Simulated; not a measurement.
## Geometry relaxation of W$_{3}$N$_{4}$ (part 1 of 2)

System: W$_{3}$N$_{4}$ (Pm-3m, 7 atoms in the cell).
Method: DFT PBEsol, scalar-relativistic, plane waves, PAW, no spin polarisation.

The structure derives from an entry of the Crystallography Open Database. It belongs to a series of runs on one base structure; here: relaxed at 8 GPa. Figures and captions count atoms from 1; the log counts them from 0 in places.

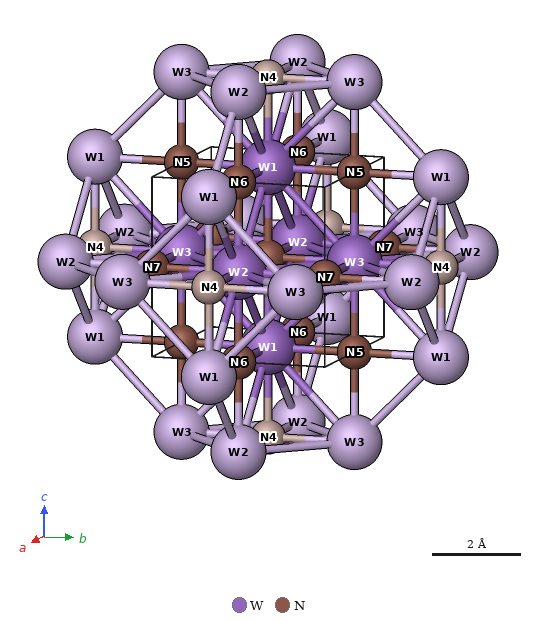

Figure 1. The structure as given in the input (ball-and-stick view of the cell of the calculation, seen slightly off an axis; neighbours outside the cell are drawn fainter; atoms are numbered from 1 in the order of the input).

**Results in brief**

```json
{"quantity": "outcome", "value": "converged"}
{"quantity": "space group (tolerance 0.01 Å)", "value": "Pm-3m (221)"}
{"quantity": "electrons treated", "value": "62"}
{"quantity": "free energy", "value": "−32285.2678 eV"}
{"quantity": "Fermi energy", "value": "19.733 eV"}
{"quantity": "gap on the k-point mesh", "value": "none (metallic)"}
{"quantity": "pressure", "value": "8.00 GPa"}
{"quantity": "final volume", "value": "71.59 Å³"}
{"quantity": "largest force (length of the vector) at the end", "value": "under 0.001 eV/Å"}
{"quantity": "final cell", "value": "a = 4.152 Å, b = 4.152 Å, c = 4.152 Å, α = 90.00°, β = 90.00°, γ = 90.00°"}
{"quantity": "hardware", "value": "2 threads of Arm Neoverse V1, 24 GiB of memory available, shared host"}
{"quantity": "wall time", "value": "22 s (CPU time 44 s)"}
{"quantity": "peak memory", "value": "0.39 GiB"}
```

Results for this metal are sensitive to the k-point mesh. Spin–orbit coupling is left out, which matters for W. The cell was relaxed to the target pressure of the input; what is minimised is then the enthalpy E + pV.

**Input file**
```yaml
crystal:
  lattice:
    - [4.1808777892, 0.0, 0.0]
    - [0.0, 4.1808777892, 0.0]
    - [0.0, 0.0, 4.1808777892]
  atoms:
    - { symbol: W, position: [0.5, 0.5, 0.0] }
    - { symbol: W, position: [0.0, 0.5, 0.5] }
    - { symbol: W, position: [0.5, 0.0, 0.5] }
    - { symbol: "N", position: [0.5, 0.5, 0.5] }
    - { symbol: "N", position: [0.5, 0.0, 0.0] }
    - { symbol: "N", position: [0.0, 0.5, 0.0] }
    - { symbol: "N", position: [0.0, 0.0, 0.5] }
basis:
  ecutwfc: 420
kpoints:
  mp_grid: { grid: [8, 8, 8] }
hamiltonian:
  xc: pbesol
scf:
  occupations: { method: fermi_dirac, width: 0.15 }
output:
  forces: true
  stress: true
  eigenvalues: true
relax:
  adjacent_minimum: "off"
  f_tol: 0.001
  max_steps: 60
  cell: { stress_tol: 0.02, p_target: 8.0 }
```

Run as:
```bash
dft run input.yaml --threads 2 --pin off --max-ram 7168MiB --backend cpu --events-out ev --progress --plain --runs-dir out
```

**Output**
```
band count auto-derived: 39 (N_el = 62.0; filled up to band 31; 38 by the electrons, moments and atoms)
Engine: dft, aarch64-unknown-linux-gnu
Pseudopotentials: kind: paw
Pseudopotential: W, paw, valence charge 14, recommended cutoff 420 eV (normal), W.paw
Pseudopotential: N, paw, valence charge 5, recommended cutoff 420 eV (normal), N.paw
Functional definition: PBEsol
  exchange = pbesol_x
  correlation = pbesol_c
Crystal: 7 atoms, lattice volume = 73.081 Å³
Basis set: ecut = 420 eV, 1365 PW (Γ), exchange–correlation on 60×60×60 points (8 copies of the dense FFT grid, shifted against one another)
Bands: 39, of which v1, the nominal top of the filled ones, is band 31 counted from 1 (30 counted from 0)
Symmetry: 48 space group operations
Space group: Pm-3m (ITA 221), of the structure as read, at distance tolerance 4.2e-5 Å
k-points: 35 of 512
Non-local potential: W, projectors of the file, l = 0: 3, l = 1: 2, l = 2: 2, l = 3: 1
Non-local potential: N, projectors of the file, l = 0: 2, l = 1: 2, l = 2: 1
PAW form: soft (Blöchl's): semilocal exchange-correlation on the pseudo side does not see the compensation charge
PAW frozen core: W, regenerated for the run's functional, and the local potential with it (the file was generated under x = pbe(κ = 0.804, μ = 0.2195149727645171), c = pbe(β = 0.06672455060314922))
PAW frozen core: N, regenerated for the run's functional, and the local potential with it (the file was generated under x = pbe(κ = 0.804, μ = 0.2195149727645171), c = pbe(β = 0.06672455060314922))
PAW one-centre angular grid: W, 590 points (default); XC on 64 Gauss nodes
PAW one-centre angular grid: N, 110 points (default); XC on 64 Gauss nodes
Initial density: superposition of atomic densities (neutral atoms: chi_scale 0, normalization atom), corrected by the library's trained network
Initial wavefunctions: pseudopotential atomic-orbital guess
Functional: x = pbesol(κ = 0.804, μ = 0.12345679012345678), c = pbesol(β = 0.046)
SCF iter   1: F=—  HF=-32285.356750 eV  |F-HF|=—  |Δ(HF+E_count)|=         —  Δρ=1.81e-2  dr2=2.40e-1  ethr=1.77e-3  ⟨swp⟩=6.1  Hψ=5666  notcnv=0
preconditioner: auto → LDOS  [metal: Δε(μ)=0.008 eV  Ē_g=9.588 eV  σ=0.150 eV  W_gap=0.01  n_scr=26 (ndim 8)  ℏωp=26.8 eV  f_vac=0.017  D(μ)=3.58/eV (n_scr^D=26)  β→1.0]
SCF iter   2: F=—  HF=-32285.318309 eV  |F-HF|=—  |Δ(HF+E_count)|=   3.84e-2  Δρ=1.04e-2  dr2=6.45e-2  ethr=3.87e-4  ⟨swp⟩=2.0  Hψ=2468  notcnv=0
SCF iter   3: F=—  HF=-32285.303972 eV  |F-HF|=—  |Δ(HF+E_count)|=   1.43e-2  Δρ=1.16e-3  dr2=9.48e-4  ethr=1.04e-4  ⟨swp⟩=2.0  Hψ=2006  notcnv=0
SCF iter   4: F=—  HF=-32285.303795 eV  |F-HF|=—  |Δ(HF+E_count)|=   1.77e-4  Δρ=1.50e-4  dr2=1.56e-5  ethr=1.53e-6  ⟨swp⟩=2.0  Hψ=1992  notcnv=0
SCF iter   5: F=—  HF=-32285.304013 eV  |F-HF|=—  |Δ(HF+E_count)|=   2.18e-4  Δρ=1.74e-5  dr2=8.39e-8  ethr=1.61e-10  ⟨swp⟩=7.3  Hψ=7922  notcnv=0
SCF iter   6: F=-32285.304013 eV  HF=-32285.304013 eV  |F-HF|=1.70e-9  |Δ(HF+E_count)|=   4.51e-8  Δρ=3.01e-6  dr2=4.21e-9  ethr=1.35e-10  ⟨swp⟩=2.9  Hψ=4934  notcnv=0
SCF 1 converged in 6 iterations: F = -32285.304013 eV  dr2 = 4.21e-9
  greatest PAW one-centre occupation: 1.000 electrons in one spin orbital (limit 2), on the W atom at site 2 (counted from 0), in its partial waves of l = 0
relax step   1: F+E_penalty+E_count = -32285.30401344 eV  Δ(F+E_penalty+E_count) = +0.000e0 eV  max|allowed force component| = 4.222e-29 eV/Å  Δτ_max = 0.0000 Å  P = +0.003 GPa  Ω = 73.081 Å³  (6 SCF iters, dr2 threshold 1.00e-7 eV, accepted)
Crystal: 7 atoms, lattice volume = 71.141 Å³
Basis set: ecut = 420 eV, 1357 PW (Γ), exchange–correlation on 60×60×60 points (8 copies of the dense FFT grid, shifted against one another)
Initial density: handed on by an earlier stage of this run
Initial wavefunctions: those handed on with the density
iter 1 solved again at ethr=4.12e-5 eV; its pass at ethr=3.10e-3 eV (dr2=2.56e-2 eV) is discarded
SCF iter   1: F=—  HF=-32285.254342 eV  |F-HF|=—  |Δ(HF+E_count)|=         —  Δρ=6.24e-3  dr2=2.74e-2  ethr=4.12e-5  ⟨swp⟩=1.8  Hψ=6966  notcnv=0
preconditioner: auto → LDOS  [metal: Δε(μ)=0.008 eV  Ē_g=9.894 eV  σ=0.150 eV  W_gap=0.01  n_scr=26 (ndim 8)  ℏωp=27.1 eV  f_vac=0.013  D(μ)=3.56/eV (n_scr^D=26)  β→1.0]
SCF iter   2: F=—  HF=-32285.248787 eV  |F-HF|=—  |Δ(HF+E_count)|=   5.56e-3  Δρ=3.53e-3  dr2=6.98e-3  ethr=4.12e-5  ⟨swp⟩=2.0  Hψ=2030  notcnv=0
SCF iter   3: F=—  HF=-32285.247175 eV  |F-HF|=—  |Δ(HF+E_count)|=   1.61e-3  Δρ=4.16e-4  dr2=1.26e-4  ethr=1.13e-5  ⟨swp⟩=2.0  Hψ=1968  notcnv=0
SCF iter   4: F=—  HF=-32285.247386 eV  |F-HF|=—  |Δ(HF+E_count)|=   2.11e-4  Δρ=7.87e-5  dr2=3.12e-6  ethr=2.04e-7  ⟨swp⟩=2.0  Hψ=2042  notcnv=0
SCF iter   5: F=-32285.247386 eV  HF=-32285.247386 eV  |F-HF|=3.20e-9  |Δ(HF+E_count)|=   6.84e-7  Δρ=9.36e-6  dr2=2.52e-8  ethr=1.13e-9  ⟨swp⟩=8.7  Hψ=6531  notcnv=0
SCF 2 converged in 5 iterations: F = -32285.247386 eV  dr2 = 2.52e-8
  greatest PAW one-centre occupation: 1.000 electrons in one spin orbital (limit 2), on the W atom at site 1 (counted from 0), in its partial waves of l = 0
relax step   2: F+E_penalty+E_count = -32285.24738566 eV  Δ(F+E_penalty+E_count) = +5.663e-2 eV  max|allowed force component| = 2.442e-29 eV/Å  Δτ_max = 0.0000 Å  P = +10.754 GPa  Ω = 71.141 Å³  energy of the carried Pulay correction = +6.957e-3 eV  (5 SCF iters, dr2 threshold 7.00e-7 eV, accepted)
Crystal: 7 atoms, lattice volume = 71.628 Å³
iter 1 solved again at ethr=3.33e-6 eV; its pass at ethr=3.10e-3 eV (dr2=2.07e-3 eV) is discarded
SCF iter   1: F=—  HF=-32285.274204 eV  |F-HF|=—  |Δ(HF+E_count)|=         —  Δρ=1.61e-3  dr2=1.83e-3  ethr=3.33e-6  ⟨swp⟩=2.0  Hψ=6733  notcnv=0
preconditioner: auto → LDOS  [metal: Δε(μ)=0.010 eV  Ē_g=9.817 eV  σ=0.150 eV  W_gap=0.02  n_scr=26 (ndim 8)  ℏωp=27.0 eV  f_vac=0.017  D(μ)=3.57/eV (n_scr^D=26)  β→1.0]
SCF iter   2: F=—  HF=-32285.273835 eV  |F-HF|=—  |Δ(HF+E_count)|=   3.70e-4  Δρ=9.03e-4  dr2=4.60e-4  ethr=2.96e-6  ⟨swp⟩=2.0  Hψ=2028  notcnv=0
SCF iter   3: F=—  HF=-32285.273964 eV  |F-HF|=—  |Δ(HF+E_count)|=   1.29e-4  Δρ=1.09e-4  dr2=8.47e-6  ethr=7.43e-7  ⟨swp⟩=2.0  Hψ=1965  notcnv=0
SCF iter   4: F=-32285.273962 eV  HF=-32285.273962 eV  |F-HF|=1.39e-7  |Δ(HF+E_count)|=   1.75e-6  Δρ=2.03e-5  dr2=2.03e-7  ethr=1.13e-9  ⟨swp⟩=8.1  Hψ=6353  notcnv=0
SCF 3 converged in 4 iterations: F = -32285.273962 eV  dr2 = 2.03e-7
relax step   3: F+E_penalty+E_count = -32285.27396213 eV  Δ(F+E_penalty+E_count) = -2.658e-2 eV  max|allowed force component| = 1.211e-29 eV/Å  Δτ_max = 0.0000 Å  P = +7.912 GPa  Ω = 71.628 Å³  energy of the carried Pulay correction = +5.193e-3 eV  (4 SCF iters, dr2 threshold 7.00e-7 eV, accepted)
Crystal: 7 atoms, lattice volume = 71.613 Å³
iter 1 solved again at ethr=1.86e-9 eV; its pass at ethr=3.10e-3 eV (dr2=1.16e-6 eV) is discarded
SCF iter   1: F=—  HF=-32285.273026 eV  |F-HF|=—  |Δ(HF+E_count)|=         —  Δρ=4.09e-5  dr2=1.10e-6  ethr=1.86e-9  ⟨swp⟩=2.0  Hψ=6633  notcnv=0
preconditioner: auto → LDOS  [metal: Δε(μ)=0.014 eV  Ē_g=9.824 eV  σ=0.150 eV  W_gap=0.02  n_scr=26 (ndim 8)  ℏωp=27.0 eV  f_vac=0.017  D(μ)=3.57/eV (n_scr^D=26)  β→1.0]
SCF iter   2: F=—  HF=-32285.273261 eV  |F-HF|=—  |Δ(HF+E_count)|=   2.34e-4  Δρ=2.45e-5  dr2=3.12e-7  ethr=1.77e-9  ⟨swp⟩=2.0  Hψ=2385  notcnv=0
SCF iter   3: F=-32285.273261 eV  HF=-32285.273261 eV  |F-HF|=7.28e-9  |Δ(HF+E_count)|=   7.22e-8  Δρ=3.84e-6  dr2=9.64e-9  ethr=3.15e-11  ⟨swp⟩=4.0  Hψ=6134  notcnv=0
SCF 4 converged in 3 iterations: F = -32285.273261 eV  dr2 = 9.64e-9
relax step   4: F+E_penalty+E_count = -32285.27326080 eV  Δ(F+E_penalty+E_count) = +7.013e-4 eV  max|allowed force component| = 1.069e-29 eV/Å  Δτ_max = 0.0000 Å  P = +7.997 GPa  Ω = 71.613 Å³  energy of the carried Pulay correction = +5.248e-3 eV  (3 SCF iters, dr2 threshold 1.95e-8 eV, accepted)
Initial wavefunctions: pseudopotential atomic-orbital guess (no wavefunctions were taken with the density)
iter 1 solved again at ethr=5.98e-8 eV; its pass at ethr=3.10e-3 eV (dr2=3.71e-5 eV) is discarded
SCF iter   1: F=—  HF=-32285.268507 eV  |F-HF|=—  |Δ(HF+E_count)|=         —  Δρ=1.18e-4  dr2=1.68e-6  ethr=5.98e-8  ⟨swp⟩=4.3  Hψ=9977  notcnv=0
preconditioner: auto → LDOS  [metal: Δε(μ)=0.014 eV  Ē_g=9.824 eV  σ=0.150 eV  W_gap=0.02  n_scr=26 (ndim 8)  ℏωp=27.0 eV  f_vac=0.015  D(μ)=3.57/eV (n_scr^D=26)  β→1.0]
SCF iter   2: F=—  HF=-32285.268740 eV  |F-HF|=—  |Δ(HF+E_count)|=   2.34e-4  Δρ=4.20e-5  dr2=1.09e-6  ethr=2.70e-9  ⟨swp⟩=3.0  Hψ=3184  notcnv=0
SCF iter   3: F=—  HF=-32285.268740 eV  |F-HF|=—  |Δ(HF+E_count)|=   2.43e-7  Δρ=6.78e-6  dr2=2.09e-8  ethr=1.75e-9  ⟨swp⟩=2.0  Hψ=1963  notcnv=0
SCF iter   4: F=—  HF=-32285.268740 eV  |F-HF|=—  |Δ(HF+E_count)|=   1.44e-9  Δρ=1.19e-6  dr2=5.93e-10  ethr=3.37e-11  ⟨swp⟩=2.0  Hψ=2080  notcnv=0
SCF iter   5: F=—  HF=-32285.268740 eV  |F-HF|=—  |Δ(HF+E_count)|=  1.53e-10  Δρ=2.20e-7  dr2=2.40e-11  ethr=1.00e-12  ⟨swp⟩=2.0  Hψ=2108  notcnv=0
SCF iter   6: F=-32285.268740 eV  HF=-32285.268740 eV  |F-HF|=1.09e-11  |Δ(HF+E_count)|=  1.82e-11  Δρ=3.99e-8  dr2=1.16e-12  ethr=1.00e-12  ⟨swp⟩=7.6  Hψ=6699  notcnv=0
SCF 5 converged in 6 iterations: F = -32285.268740 eV  dr2 = 1.16e-12
relax step   5: F+E_penalty+E_count = -32285.26874002 eV  Δ(F+E_penalty+E_count) = +4.521e-3 eV  max|allowed force component| = 1.349e-29 eV/Å  Δτ_max = 0.0000 Å  P = +7.889 GPa  Ω = 71.613 Å³  stress off target by 1.11e-1 GPa  SCF on the basis re-selected at this cell (its energy is not comparable with the rows above)  (6 SCF iters)
basis re-selected at this cell: Δ(F+E_penalty+E_count) = +4.521e-3 eV, ΔP = -0.108 GPa vs the last step (what re-selecting the basis moved, of the pressure what is left beyond the Pulay correction that the steps carried, after the strain that the cell walked since its last selection, with what the two solves' SCF thresholds leave and, on support functions, any second-order correction that the steps lacked; it is no measure of the basis error at this ecutwfc). This SCF's stress stands 1.11e-1 GPa from its target on what of the cell is left free (relax.cell.stress_tol is 2.00e-2 GPa) and its largest allowed force component is 1.35e-29 eV/Å (relax.f_tol is 1.00e-3 eV/Å): not within both, so this SCF does not close the relaxation
Crystal: 7 atoms, lattice volume = 71.593 Å³
iter 1 solved again at ethr=4.54e-9 eV; its pass at ethr=3.10e-3 eV (dr2=2.81e-6 eV) is discarded
SCF iter   1: F=—  HF=-32285.267603 eV  |F-HF|=—  |Δ(HF+E_count)|=         —  Δρ=5.98e-5  dr2=2.54e-6  ethr=4.54e-9  ⟨swp⟩=2.0  Hψ=6624  notcnv=0
preconditioner: auto → LDOS  [metal: Δε(μ)=0.014 eV  Ē_g=9.827 eV  σ=0.150 eV  W_gap=0.02  n_scr=26 (ndim 8)  ℏωp=27.1 eV  f_vac=0.015  D(μ)=3.57/eV (n_scr^D=26)  β→1.0]
SCF iter   2: F=—  HF=-32285.267835 eV  |F-HF|=—  |Δ(HF+E_count)|=   2.32e-4  Δρ=3.14e-5  dr2=5.17e-7  ethr=4.10e-9  ⟨swp⟩=2.2  Hψ=2206  notcnv=0
SCF iter   3: F=-32285.267835 eV  HF=-32285.267835 eV  |F-HF|=1.87e-8  |Δ(HF+E_count)|=   1.10e-7  Δρ=5.92e-6  dr2=2.38e-8  ethr=4.94e-11  ⟨swp⟩=4.0  Hψ=6158  notcnv=0
SCF 6 converged in 3 iterations: F = -32285.267835 eV  dr2 = 2.38e-8
relax step   6: F+E_penalty+E_count = -32285.26783456 eV  Δ(F+E_penalty+E_count) = +9.055e-4 eV  max|allowed force component| = 4.095e-29 eV/Å  Δτ_max = 0.0000 Å  P = +8.001 GPa  Ω = 71.593 Å³  energy of the carried Pulay correction = +6.932e-5 eV  (3 SCF iters, dr2 threshold 3.06e-8 eV, accepted)
iter 1 solved again at ethr=5.08e-8 eV; its pass at ethr=3.10e-3 eV (dr2=3.15e-5 eV) is discarded
SCF iter   1: F=—  HF=-32285.267602 eV  |F-HF|=—  |Δ(HF+E_count)|=         —  Δρ=4.40e-6  dr2=5.81e-9  ethr=5.08e-8  ⟨swp⟩=4.3  Hψ=9991  notcnv=0
SCF iter   2: F=—  HF=-32285.267835 eV  |F-HF|=—  |Δ(HF+E_count)|=   2.33e-4  Δρ=6.85e-6  dr2=1.98e-8  ethr=9.37e-12  ⟨swp⟩=4.5  Hψ=4547  notcnv=0
SCF iter   3: F=—  HF=-32285.267835 eV  |F-HF|=—  |Δ(HF+E_count)|=   1.72e-9  Δρ=3.53e-6  dr2=4.64e-9  ethr=9.37e-12  ⟨swp⟩=2.0  Hψ=1989  notcnv=0
SCF iter   4: F=—  HF=-32285.267835 eV  |F-HF|=—  |Δ(HF+E_count)|=  2.18e-11  Δρ=1.01e-6  dr2=5.71e-10  ethr=7.48e-12  ⟨swp⟩=2.0  Hψ=1775  notcnv=0
SCF iter   5: F=—  HF=-32285.267835 eV  |F-HF|=—  |Δ(HF+E_count)|=  6.55e-11  Δρ=5.09e-7  dr2=1.22e-10  ethr=1.00e-12  ⟨swp⟩=2.0  Hψ=2052  notcnv=0
SCF iter   6: F=-32285.267835 eV  HF=-32285.267835 eV  |F-HF|=2.18e-11  |Δ(HF+E_count)|=  3.64e-11  Δρ=9.92e-8  dr2=4.71e-12  ethr=1.00e-12  ⟨swp⟩=6.2  Hψ=6713  notcnv=0
SCF 7 converged in 6 iterations: F = -32285.267835 eV  dr2 = 4.71e-12
  greatest PAW one-centre occupation: 1.000 electrons in one spin orbital (limit 2), on the W atom at site 0 (counted from 0), in its partial waves of l = 0
relax step   7: F+E_penalty+E_count = -32285.26783457 eV  Δ(F+E_penalty+E_count) = -1.392e-8 eV  max|allowed force component| = 4.019e-29 eV/Å  Δτ_max = 0.0000 Å  P = +8.001 GPa  Ω = 71.593 Å³  stress off target by 1.03e-3 GPa  SCF on the basis re-selected at this cell (its energy is not comparable with the rows above)  (6 SCF iters)
```
